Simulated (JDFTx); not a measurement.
# Run report: CuI, band-structure run

The run: band-structure run of CuI (F-43m, 2 atoms in the cell). Method and program: Kohn-Sham DFT of a periodic cell, LDA, PseudoDojo-SR-LDA-0.4.1-standard, no spin polarisation (JDFTx 1.7.0 (patched build)).

The structure derives from an entry of the Crystallography Open Database.

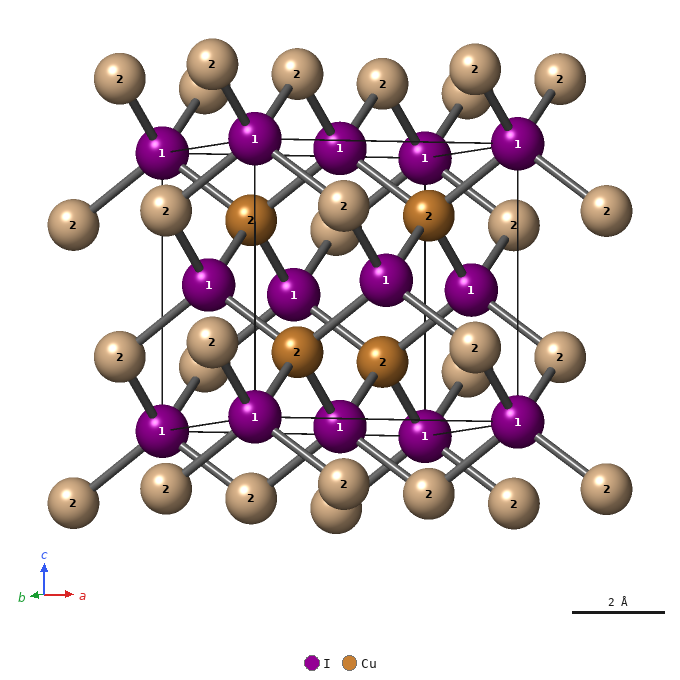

*The structure (ball-and-stick view of the cell 4 times as large as that of the calculation, set on its symmetry axes, seen at an oblique angle; neighbours outside the cell are drawn fainter; atoms are numbered from 1 in the order of the input). An atom can appear more than once, as a periodic image.*

Near neighbours in the periodic cell (some may lie outside the picture): I has 4 Cu at 2.63 Å; Cu has 4 I at 2.63 Å.

Input
```
include CuI.lattice
coords-type Lattice
include CuI.ionpos

ion-species pseudo/I.upf
ion-species pseudo/Cu.upf
elec-cutoff 42 336
elec-ex-corr lda-PW
elec-smearing Fermi 0.0018374661
elec-n-bands 19
electronic-minimize nIterations 30 energyDiffThreshold 1e-06
davidson-band-ratio 1.3
forces-output-coords Cartesian
include path.kpoints
symmetries none
fix-electron-density run.$VAR

dump-name bands.$VAR
dump End Ecomponents EigStats BandEigs Kpoints Forces
```

File CuI.lattice
```
lattice \
    0.0000000000     5.7287047468     5.7287047468 \
    5.7287047468     0.0000000000     5.7287047468 \
    5.7287047468     5.7287047468     0.0000000000
```

File CuI.ionpos
```
ion I      0.0000000000     0.0000000000     0.0000000000 1
ion Cu     0.7500000000     0.7500000000     0.7500000000 1
```

File path.kpoints
```
kpoint +0.0000000000 +0.0000000000 +0.0000000000 0.020000000000
kpoint +0.0714285714 +0.0000000000 +0.0714285714 0.020000000000
kpoint +0.1428571429 +0.0000000000 +0.1428571429 0.020000000000
kpoint +0.2142857143 +0.0000000000 +0.2142857143 0.020000000000
kpoint +0.2857142857 +0.0000000000 +0.2857142857 0.020000000000
kpoint +0.3571428571 +0.0000000000 +0.3571428571 0.020000000000
kpoint +0.4285714286 +0.0000000000 +0.4285714286 0.020000000000
kpoint +0.5000000000 +0.0000000000 +0.5000000000 0.020000000000
kpoint +0.5000000000 +0.0833333333 +0.5833333333 0.020000000000
kpoint +0.5000000000 +0.1666666667 +0.6666666667 0.020000000000
kpoint +0.5000000000 +0.2500000000 +0.7500000000 0.020000000000
kpoint +0.4375000000 +0.3125000000 +0.7500000000 0.020000000000
kpoint +0.3750000000 +0.3750000000 +0.7500000000 0.020000000000
kpoint +0.3281250000 +0.3281250000 +0.6562500000 0.020000000000
kpoint +0.2812500000 +0.2812500000 +0.5625000000 0.020000000000
kpoint +0.2343750000 +0.2343750000 +0.4687500000 0.020000000000
kpoint +0.1875000000 +0.1875000000 +0.3750000000 0.020000000000
kpoint +0.1406250000 +0.1406250000 +0.2812500000 0.020000000000
kpoint +0.0937500000 +0.0937500000 +0.1875000000 0.020000000000
kpoint +0.0468750000 +0.0468750000 +0.0937500000 0.020000000000
kpoint +0.0000000000 +0.0000000000 +0.0000000000 0.020000000000
kpoint +0.0833333333 +0.0833333333 +0.0833333333 0.020000000000
kpoint +0.1666666667 +0.1666666667 +0.1666666667 0.020000000000
kpoint +0.2500000000 +0.2500000000 +0.2500000000 0.020000000000
kpoint +0.3333333333 +0.3333333333 +0.3333333333 0.020000000000
kpoint +0.4166666667 +0.4166666667 +0.4166666667 0.020000000000
kpoint +0.5000000000 +0.5000000000 +0.5000000000 0.020000000000
kpoint +0.5250000000 +0.4500000000 +0.5250000000 0.020000000000
kpoint +0.5500000000 +0.4000000000 +0.5500000000 0.020000000000
kpoint +0.5750000000 +0.3500000000 +0.5750000000 0.020000000000
kpoint +0.6000000000 +0.3000000000 +0.6000000000 0.020000000000
kpoint +0.6250000000 +0.2500000000 +0.6250000000 0.020000000000
kpoint +0.5625000000 +0.2500000000 +0.6875000000 0.020000000000
kpoint +0.5000000000 +0.2500000000 +0.7500000000 0.020000000000
kpoint +0.5000000000 +0.2916666667 +0.7083333333 0.020000000000
kpoint +0.5000000000 +0.3333333333 +0.6666666667 0.020000000000
kpoint +0.5000000000 +0.3750000000 +0.6250000000 0.020000000000
kpoint +0.5000000000 +0.4166666667 +0.5833333333 0.020000000000
kpoint +0.5000000000 +0.4583333333 +0.5416666667 0.020000000000
kpoint +0.5000000000 +0.5000000000 +0.5000000000 0.020000000000
kpoint +0.4791666667 +0.4791666667 +0.5416666667 0.020000000000
kpoint +0.4583333333 +0.4583333333 +0.5833333333 0.020000000000
kpoint +0.4375000000 +0.4375000000 +0.6250000000 0.020000000000
kpoint +0.4166666667 +0.4166666667 +0.6666666667 0.020000000000
kpoint +0.3958333333 +0.3958333333 +0.7083333333 0.020000000000
kpoint +0.3750000000 +0.3750000000 +0.7500000000 0.020000000000
kpoint +0.6250000000 +0.2500000000 +0.6250000000 0.020000000000
kpoint +0.5833333333 +0.1666666667 +0.5833333333 0.020000000000
kpoint +0.5416666667 +0.0833333333 +0.5416666667 0.020000000000
kpoint +0.5000000000 +0.0000000000 +0.5000000000 0.020000000000
```

Run on 1 thread of Arm Neoverse V2, 24 GiB of memory available, shared host.

Launched with:
```bash
jdftx -c 1 -i bands.in -o bands.out
```

Output
```
*************** JDFTx 1.7.0 (patched build) ***************

Input parsed successfully to the following command list (including defaults):
[... the input with its defaults ...]

---------- Initializing the Grid ----------
R =
[            0       5.7287       5.7287  ]
[       5.7287            0       5.7287  ]
[       5.7287       5.7287            0  ]
unit cell volume = 376.01
G =
[  -0.548395   0.548395   0.548395  ]
[   0.548395  -0.548395   0.548395  ]
[   0.548395   0.548395  -0.548395  ]
Minimum fftbox size, Smin = [  68  68  68  ]
Chosen fftbox size, S = [  70  70  70  ]

---------- Initializing tighter grid for wavefunction operations ----------
R =
[            0       5.7287       5.7287  ]
[       5.7287            0       5.7287  ]
[       5.7287       5.7287            0  ]
unit cell volume = 376.01
G =
[  -0.548395   0.548395   0.548395  ]
[   0.548395  -0.548395   0.548395  ]
[   0.548395   0.548395  -0.548395  ]
Minimum fftbox size, Smin = [  48  48  48  ]
Chosen fftbox size, S = [  48  48  48  ]

---------- Exchange Correlation functional ----------
Initalized Slater LDA exchange.
Initalized Perdew-Wang LDA correlation.

---------- Setting up pseudopotentials ----------
Width of ionic core gaussian charges (only for fluid interactions / plotting) set to 0

Reading pseudopotential file 'pseudo/I.upf':
  'I' pseudopotential, 'SLA  PW   NOGX NOGC' functional
  Generated using ONCVPSP code by D. R. Hamann
  7 valence electrons, 2 orbitals, 6 projectors, 1001 radial grid points, with lMax = 2
    5S    l: 0   occupation:  2.0   eigenvalue: -0.648701
    5P    l: 1   occupation:  5.0   eigenvalue: -0.266021
  Core radius for overlap checks: 2.24 bohrs.

Reading pseudopotential file 'pseudo/Cu.upf':
  'Cu' pseudopotential, 'SLA  PW   NOGX NOGC' functional
  Generated using ONCVPSP code by D. R. Hamann
  19 valence electrons, 4 orbitals, 6 projectors, 1001 radial grid points, with lMax = 2
    3S    l: 0   occupation:  2.0   eigenvalue: -4.194949
    3P    l: 1   occupation:  6.0   eigenvalue: -2.647131
    3D    l: 2   occupation: 10.0   eigenvalue: -0.195667
    4S    l: 0   occupation:  1.0   eigenvalue: -0.178540
  Core radius for overlap checks: 1.70 bohrs.

Initialized 2 species with 2 total atoms.

Folded 50 k-points by 1x1x1 to 50 k-points.

---------- Setting up k-points, bands, fillings ----------
No reducable k-points.
Computing the number of bands and number of electrons
Calculating initial fillings.
nElectrons:  26.000000   nBands: 19   nStates: 50

----- Setting up reduced wavefunction bases (one per k-point) -----
average nbasis = 4894.540 , ideal nbasis = 4888.406

---------- Setting up ewald sum ----------
Optimum gaussian width for ewald sums = 2.601879 bohr.
Real space sum over 1331 unit cells with max indices [  5  5  5  ]
Reciprocal space sum over 2197 terms with max indices [  6  6  6  ]

---------- Allocating electronic variables ----------
Reading n from file 'run.n' ... done
Initializing wave functions:  linear combination of atomic orbitals
Note: number of bands (19) exceeds available atomic orbitals (14)

----------- Band structure minimization -------------
Minimization will be done independently for each quantum number.

---- Minimization of quantum number:     0  [ +0.0000000 +0.0000000 +0.0000000 ]  0.040000000 ----
BandDavidson: Iter:   0  Eband: -0.247600391875487
BandDavidson: Iter:   1  Eband: -0.268702603418065  dEband: -2.110221e-02
BandDavidson: Iter:   2  Eband: -0.276743325093278  dEband: -8.040722e-03
BandDavidson: Iter:   3  Eband: -0.277847796413227  dEband: -1.104471e-03
[... 633 lines of inner loops ...]
BandDavidson: Iter:   9  Eband: -0.269215833609491  dEband: -2.311314e-06
BandDavidson: Iter:  10  Eband: -0.269216494224045  dEband: -6.606146e-07
BandDavidson: Converged (dEband<1.000000e-06)
	FillingsUpdate:  mu: +0.255494743  nElectrons: 26.000000

Dumping 'bands.eigStats' ...
	eMin: -3.831181 at state 1 ( [ +0.071429 +0.000000 +0.071429 ] spin 0 )
	HOMO: +0.237472 at state 0 ( [ +0.000000 +0.000000 +0.000000 ] spin 0 )
	mu  : +0.255495
	LUMO: +0.270998 at state 20 ( [ +0.000000 +0.000000 +0.000000 ] spin 0 )
	eMax: +0.672486 at state 33 ( [ +0.500000 +0.250000 -0.250000 ] spin 0 )
	HOMO-LUMO gap: +0.033526
	Optical gap  : +0.033526 at state 0 ( [ +0.000000 +0.000000 +0.000000 ] spin 0 )
Done!
```

Key numbers

| quantity | value |
| --- | --- |
| outcome | converged |
| space group (tolerance 0.01 Å) | F-43m (216) |
| electrons treated | 26 |
| gap on the band path | 0.91 eV |
| wall time | 46 s |
| peak memory | 0.13 GiB |
